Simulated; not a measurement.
# Si2N2O (Sinoite): how G0W0 depends on its starting point

How much of the starting functional survives in the G0W0 gap of Si2N2O (Sinoite)?

Program: an electronic-structure code. Level of theory: G0W0 on several functionals, plane waves, PAW. Results are calculated unless marked as measured.

## 1. The structure

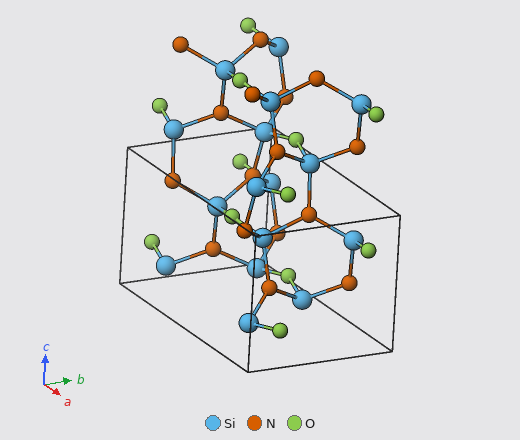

The cell as given, slightly off an axis (silicon blue, nitrogen orange, oxygen green). 1×1×2 cells are drawn. This picture shows the conventional cell, with its axes. Some periodic images of atoms are drawn too.

Coordinates:

```cif
data_structure
_symmetry_space_group_name_H-M 'Cmc2_1'
_symmetry_Int_Tables_number 36
_cell_length_a 8.8690
_cell_length_b 5.4930
_cell_length_c 4.8490
_cell_angle_alpha 90.000
_cell_angle_beta 90.000
_cell_angle_gamma 90.000
_cell_volume 236.23
loop_
_atom_site_label
_atom_site_type_symbol
_atom_site_symmetry_multiplicity
_atom_site_Wyckoff_symbol
_atom_site_fract_x
_atom_site_fract_y
_atom_site_fract_z
_atom_site_occupancy
Si1 Si 8 b 0.17712 0.84974 0.72439 1
N1 N 8 b 0.21948 0.87648 0.38023 1
O1 O 4 a 0.50000 0.29221 0.77477 1
```

Geometry: measured cell, ions relaxed with LDA. The runs that relaxed it are not among those shown.

## 2. G0W0 on LDA

G0W0 replaces the xc potential by the self-energy, built once from these orbitals. Only a window of levels is corrected, while the sums run over the empty bands that the input names. This step takes PAW set soft_1 files.

This step: G0W0 on LDA, plane waves, PAW; PAW set soft_1.

input.yaml

```yaml
crystal:
  lattice:
    - [4.4345, -2.7465, 0.0]
    - [4.4345, 2.7465, 0.0]
    - [0.0, 0.0, 4.849]
  atoms:
    - { symbol: Si, position: [0.0268637667, 0.3273850703, 0.2756089553] }
    - { symbol: Si, position: [0.9731362333, 0.6726149297, 0.7756089553] }
    - { symbol: Si, position: [0.6726149297, 0.9731362333, 0.2756089553] }
    - { symbol: Si, position: [0.3273850703, 0.0268637667, 0.7756089553] }
    - { symbol: "N", position: [0.0959594669, 0.3430010005, 0.6197741386] }
    - { symbol: "N", position: [0.9040405331, 0.6569989995, 0.1197741386] }
    - { symbol: "N", position: [0.6569989995, 0.9040405331, 0.6197741386] }
    - { symbol: "N", position: [0.3430010005, 0.0959594669, 0.1197741386] }
    - { symbol: O, position: [0.7922063002, 0.2077936998, 0.2252338121] }
    - { symbol: O, position: [0.2077936998, 0.7922063002, 0.7252338121] }
kpoints:
  mp_grid: { grid: [4, 4, 4] }
hamiltonian:
  xc: lda
  pseudopotentials: { kind: paw, paw: { folder: soft_1 }, xc_functional: pbe }
scf:
  occupations: { method: fixed }
gw:
  n_empty_bands: 301
  ecut_chi: 108
  qp_bands: [v3, c3]
  qp_kpoints: band_edges
  screening: { model: contour_deformation }
```

Run with:

```sh
$ dft run input.yaml --threads 3 --pin off --max-ram 92160MiB --backend cuda --events-out ev --progress --plain --runs-dir out --devices 1 --max-vram 13GiB
```

Numbers of over 12 decimals in the logs are rounded to 6 here.

The log of the run:

```text
GPUs: using 1 of 1 available (devices: 1).
Engine: dft, x86_64-unknown-linux-gnu
Pseudopotentials: kind: paw
Pseudopotential: Si, paw, valence charge 4, recommended cutoff 420 eV (normal), soft_1/Si.paw
Pseudopotential: N, paw, valence charge 5, recommended cutoff 420 eV (normal), soft_1/N.paw
Pseudopotential: O, paw, valence charge 6, recommended cutoff 420 eV (normal), soft_1/O.paw
Functional definition: SPW92
  exchange = slater_x
  correlation = pw_c
device memory: the entry about to start is reckoned to put 1.3 GiB on a device that reports 45.7 GiB free (of which the cap on the GPU budget leaves the run 13.0 GiB)
GPU FFT provider: cuFFT
GPU libraries: cuBLAS 13.8.2, cuFFT 12.4.0, cuSOLVER 12.3.4
Crystal: 10 atoms, lattice volume = 118.115 Å³
Basis set: ecut = 420 eV, 2291 PW (Γ)
Bands: 34, of which v1, the nominal top of the filled ones, is band 24 counted from 1 (23 counted from 0)
Symmetry: 4 space group operations
Space group: Cmc21 (ITA 36), of the structure as read, at distance tolerance 4.9e-5 Å
k-points: 21 of 64 (time reversal used)
Non-local potential: Si, projectors of the file, l = 0: 2, l = 1: 2, l = 2: 1
Non-local potential: N, projectors of the file, l = 0: 2, l = 1: 2, l = 2: 1
Non-local potential: O, projectors of the file, l = 0: 2, l = 1: 2, l = 2: 1
PAW form: soft (Blöchl's): semilocal exchange-correlation on the pseudo side does not see the compensation charge
PAW frozen core: Si, regenerated for the run's functional, and the local potential with it (the file was generated under x = pbe(κ = 0.804, μ = 0.219515), c = pbe(β = 0.066725))
PAW frozen core: N, regenerated for the run's functional, and the local potential with it (the file was generated under x = pbe(κ = 0.804, μ = 0.219515), c = pbe(β = 0.066725))
PAW frozen core: O, regenerated for the run's functional, and the local potential with it (the file was generated under x = pbe(κ = 0.804, μ = 0.219515), c = pbe(β = 0.066725))
PAW one-centre angular grid: Si, 110 points (default); XC on 64 Gauss nodes
PAW one-centre angular grid: N, 110 points (default); XC on 64 Gauss nodes
PAW one-centre angular grid: O, 110 points (default); XC on 64 Gauss nodes
Initial density: superposition of atomic densities (chi_scale 0.1, normalization cell, long waves kept (reshape's long-wave potential 0.08 eV rms))
Initial wavefunctions: pseudopotential atomic-orbital guess
GPU buffer pool allocated for 46656 grid points (all kernels)
GPU transforms: local potential and band sums: pruned to the plane-wave sphere, on 36×36×36
Functional: x = slater, c = lda
SCF iter   1: F=—  HF=-5061.958053 eV  |F-HF|=—  |Δ(HF+E_count)|=         —  Δρ=1.44e-1  dr2=2.65e1  ethr=3.10e-3  ⟨swp⟩=5.0  Hψ=3214  notcnv=0  defer=140
preconditioner: auto → Resta (q_TF=auto, 2.348 Å⁻¹)  ε∞=3.2  [insulator: Δε(μ)=6.219 eV  Ē_g=16.009 eV  n_scr=22 (ndim 8)  ℏωp=23.7 eV  f_vac=0.035  ε∞_Penn≈3.2]
SCF iter   2: F=—  HF=-5053.776042 eV  |F-HF|=—  |Δ(HF+E_count)|=    8.18e0  Δρ=4.55e-2  dr2=1.49e0  ethr=3.10e-3  ⟨swp⟩=3.5  Hψ=1972  notcnv=0  defer=137
SCF iter   3: F=—  HF=-5053.404840 eV  |F-HF|=—  |Δ(HF+E_count)|=   3.71e-1  Δρ=2.24e-2  dr2=4.06e-1  ethr=3.10e-3  ⟨swp⟩=1.5  Hψ=899  notcnv=0  defer=148
SCF iter   4: F=—  HF=-5053.284329 eV  |F-HF|=—  |Δ(HF+E_count)|=   1.21e-1  Δρ=5.68e-3  dr2=2.95e-2  ethr=8.46e-4  ⟨swp⟩=3.8  Hψ=1201  notcnv=0  defer=168
SCF iter   5: F=—  HF=-5053.277804 eV  |F-HF|=—  |Δ(HF+E_count)|=   6.53e-3  Δρ=1.61e-3  dr2=3.51e-3  ethr=6.15e-5  ⟨swp⟩=2.0  Hψ=1422  notcnv=0  defer=168
SCF iter   6: F=—  HF=-5053.278166 eV  |F-HF|=—  |Δ(HF+E_count)|=   3.62e-4  Δρ=3.25e-4  dr2=1.72e-4  ethr=7.30e-6  ⟨swp⟩=2.8  Hψ=1025  notcnv=0  defer=168
SCF iter   7: F=—  HF=-5053.278200 eV  |F-HF|=—  |Δ(HF+E_count)|=   3.41e-5  Δρ=6.09e-5  dr2=6.21e-6  ethr=3.59e-7  ⟨swp⟩=2.8  Hψ=1325  notcnv=0  defer=166
SCF iter   8: F=—  HF=-5053.278206 eV  |F-HF|=—  |Δ(HF+E_count)|=   5.59e-6  Δρ=1.06e-5  dr2=1.46e-7  ethr=1.29e-8  ⟨swp⟩=2.6  Hψ=1244  notcnv=0  defer=146
SCF iter   9: F=-5053.278206 eV  HF=-5053.278206 eV  |F-HF|=1.49e-10  |Δ(HF+E_count)|=   9.23e-8  Δρ=1.58e-6  dr2=3.60e-9  ethr=2.08e-10  ⟨swp⟩=12.0  Hψ=3265  notcnv=0
SCF 1 converged in 9 iterations: F = -5053.278206 eV  dr2 = 3.60e-9
  greatest PAW one-centre occupation: 0.856 electrons in one spin orbital (limit 2), on the O atom at site 9 (counted from 0), in its partial waves of l = 0
device memory: the entry about to start is reckoned to put 1.3 GiB (of the 1.5 GiB reckoned in all, the device holds 0.1 GiB already) on a device that reports 45.6 GiB free (of which the cap on the GPU budget leaves the run 12.9 GiB)
NSCF: frozen V_eff on 21 k-points, pencils in batches of 32, up to order 136
the band table was solved once the SCF had ended and its energy, with any forces and stress, was formed, with the checks that follow a solve (3202 applications of the Hamiltonian). They found nothing against the state; the energy, forces and stress were not computed again (output.eigenvalues in the input reference)
device memory: the entry about to start is reckoned to put 5.3 GiB on a device that reports 41.3 GiB free (of which the cap on the GPU budget leaves the run 13.0 GiB)
NSCF: frozen V_eff on 21 k-points
G₀W₀ screening: q 1/21
[... further progress lines ...]
device memory: the entry about to start is reckoned to put 0.5 GiB on a device that reports 30.9 GiB free (of which the cap on the GPU budget leaves the run 13.0 GiB)
NSCF: frozen V_eff on 1 k-points
device memory: the entry about to start is reckoned to put 0.5 GiB on a device that reports 30.9 GiB free (of which the cap on the GPU budget leaves the run 13.0 GiB)
NSCF: frozen V_eff on 1 k-points
SCF converged after 9 iterations
Free energy (F): -5053.278206 eV
Harris-Foulkes:  -5053.278206 eV  (|F-HF|=1.49e-10)
Internal energy: -5053.278206 eV  (E = F + TS)
E sigma→0 (E₀):  -5053.278206 eV
Fermi energy:    5.211648 eV
--- Per-component energies (eV) ---
  E_band       = -93.448515
  E_kinetic    = 1053.539771
  E_local      = -2208.847558  (includes V_loc(G=0)·N_el)
  E_nonlocal   = 344.092517
  E_hartree    = 794.564371
  E_xc         = -607.330182
  E_vxc        = -682.684442  (∫ρ·V_xc dr)
  E_paw        = -2724.662839  (= ΣΔE_a)
  E_vpaw       = -188.681822  (= ΣTr[D̂ρ^β])
  E_aug_tail   = 0.005322  (compensation charges beyond the density's cutoff)
  E_ewald      = -1705.490949
  E_core_change = 0.851342  (= ΣΔE_core)
  E_smearing   = -0.000000  (= −TS)
  E_closure    = 0.000000  (closes the sum)
  Σ components = -5053.278206   (vs F -5053.278206, Δ=0.00e0)
--- Band table (eV; the first three rows and the last of 21) ---
  k-point 0: bands = [... 20 lower, 3.4698, 4.1062, 4.3744, 5.2116, 10.1537, 11.5751, 11.6242, 12.3951, ... 6 higher]
  k-point 1: bands = [... 20 lower, 3.3815, 3.9820, 4.5920, 5.1563, 10.8350, 11.5646, 12.0077, 12.1024, ... 6 higher]
  k-point 2: bands = [... 20 lower, 3.7082, 3.7082, 4.9850, 4.9850, 10.9609, 10.9609, 11.5673, 11.5673, ... 6 higher]
  k-point 20: bands = [... 20 lower, 3.5841, 3.5841, 4.5599, 4.5599, 11.2031, 11.2031, 12.1146, 12.1146, ... 6 higher]
--- G₀W₀: contour deformation, 5 samples at zero and on the imaginary axis and 2 off it, 64 q-points, 301 empty bands' worth ---
  eigenvalues of the whole cell's RPA ε∞ on this k-mesh (on a slab, of 1 + 4πα/V) = 3.0511, 3.2972, 3.4387; static W/v taken at q = 0 is 0.306717
  bands read: the sum over 325 bands ends inside a degenerate multiplet in 7 slots, whose members it reads at an even weight; the widest, k=2: bands 325 to 326 (counted from 1) at 1/2 each
  gw.qp_kpoints: band_edges: 17 of 21 stored k-points solved, in 1 pass; an edge of the gap read off the rows below is read off those points alone
    valence top: of the k-points left out ik 7 came nearest to being solved in a further pass, in band 24 (counted from 1, as in the quasiparticle table): it holds the edge there only if its correction is more favourable than any solved in that band by at least 0.520 eV; those differ by 0.128 eV
    conduction bottom: of the k-points left out ik 13 came nearest to being solved in a further pass, in band 25 (counted from 1, as in the quasiparticle table): it holds the edge there only if its correction is more favourable than any solved in that band by at least 1.350 eV; those differ by 0.449 eV
    ik  band        ε_KS         Σx   Σc(E_QP)       V_xc       Z   E_QP_lin       E_QP  E_QP is
     0    22      4.1062   -21.1553     3.3721   -16.7947  0.7925     3.1087     3.1177  root
     0    23      4.3744   -21.5704     3.3277   -17.2841  0.7950     3.4077     3.4159  root
     0    24      5.2116   -22.2543     3.3233   -18.0655  0.7963     4.3401     4.3462  root
     0    25     10.1537    -7.4810    -3.7824   -12.3480  0.8442    11.2457    11.2384  root
     0    26     11.5751    -6.1067    -4.2588   -11.7095  0.8393    12.9321    12.9192  root
     0    27     11.6242    -9.2670    -4.3602   -15.1992  0.8279    13.2139    13.1961  root
     1    22      3.9820   -21.2499     3.3883   -16.8742  0.7930     2.9856     2.9946  root
     1    23      4.5920   -21.9408     3.3563   -17.6515  0.7949     3.6514     3.6589  root
     1    24      5.1563   -22.5521     3.4028   -18.2735  0.7952     4.2742     4.2805  root
     1    25     10.8350    -7.5964    -3.8197   -12.5725  0.8415    12.0002    11.9914  root
     1    26     11.5646    -8.6249    -4.3015   -14.4395  0.8308    13.0941    13.0776  root
     1    27     12.0077    -8.2408    -4.5463   -14.3401  0.8278    13.5793    13.5607  root
     2    22      3.7082   -21.4557     3.4432   -17.0157  0.7932     2.7022     2.7114  root
     2    23      4.9850   -22.5678     3.4157   -18.2636  0.7947     4.0899     4.0965  root
     2    24      4.9850   -22.5678     3.4157   -18.2636  0.7947     4.0899     4.0965  root
     2    25     10.9609    -8.0023    -4.4029   -13.8624  0.8346    12.4327    12.4181  root
     2    26     10.9609    -8.0023    -4.4029   -13.8624  0.8346    12.4327    12.4181  root
     2    27     11.5673    -8.7056    -4.3420   -14.5598  0.8312    13.0961    13.0795  root
     3    22      4.1177   -21.4187     3.4056   -17.0221  0.7923     3.1178     3.1268  root
     3    23      4.3243   -22.0873     3.4966   -17.6153  0.7935     3.3404     3.3489  root
     3    24      5.0270   -22.1811     3.3403   -17.9576  0.7959     4.1373     4.1438  root
     3    25     10.8894    -7.5036    -3.8134   -12.4711  0.8411    12.0522    12.0435  root
     3    26     11.5109    -6.8842    -4.3302   -12.6223  0.8369    12.9329    12.9188  root
     3    27     12.0369    -7.8557    -4.3363   -13.7020  0.8301    13.5642    13.5469  root
[...]
19    26     11.8018    -6.7867    -4.2043   -12.3292  0.8364    13.1529    13.1399  root
    19    27     11.9709    -7.0036    -4.4364   -12.8575  0.8341    13.4034    13.3884  root
    20    22      3.5841   -23.1595     3.8984   -18.1923  0.7879     2.5040     2.5152  root
    20    23      4.5599   -21.3700     3.2533   -17.1972  0.7948     3.6331     3.6404  root
    20    24      4.5599   -21.3700     3.2533   -17.1972  0.7948     3.6331     3.6404  root
    20    25     11.2031    -8.2157    -4.3209   -14.0125  0.8335    12.6941    12.6790  root
    20    26     11.2031    -8.2157    -4.3209   -14.0125  0.8335    12.6941    12.6790  root
    20    27     12.1146    -7.5030    -4.5043   -13.5129  0.8318    13.6376    13.6203  root
```

It took 50 s on 1 × NVIDIA H100 80GB HBM3 (shared by 6 runs) with 3 threads of AMD EPYC 7R13 (Zen 3), shared host; peak memory 1.6 GiB; 89 s of CPU time.

This step gave:

* bands summed: 325
* RPA ε∞ on this mesh (eigenvalues): 3.051, 3.297, 3.439
* plane waves in the screening matrix: 291
* q-points in the mesh: 64
* G0W0 gap on the mesh: 6.892 eV
* k of the valence top: 0, 0, 0
* k of the conduction bottom: 0, 0, 0
* starting gap on the mesh: 4.942 eV
* Z at the valence top: 0.7963
* Z at the conduction bottom: 0.8442
* least direct G0W0 gap on the computed points: 6.892 eV

The gap on the mesh goes from 4.94 eV to 6.89 eV, a correction of +1.95 eV. Between the two edge states, bare exchange in place of the xc potential would open the gap by 9.06 eV, and correlation takes back 7.11 eV.

(Part 1 of 2 ends here.)

[Paths, hosts, dates, memory and timing lines, banners, echoed tables and standing remarks are left out of the program output.]

[Logs are printed without paths, hosts, clocks, repeated set-up lines and the standing remarks that a program may print on its own settings, such as how far it seeks lower states.]

[Runs of the session that timed out or met a known fault of the program may be left out.]

[Cells called generated may have been cut or substituted from an entry of the Crystallography Open Database or the Materials Project.]

[Hosts, paths, dates, database ids (printed as entryN), source tags and the programs' standing remarks are cut or masked in the printed files.]
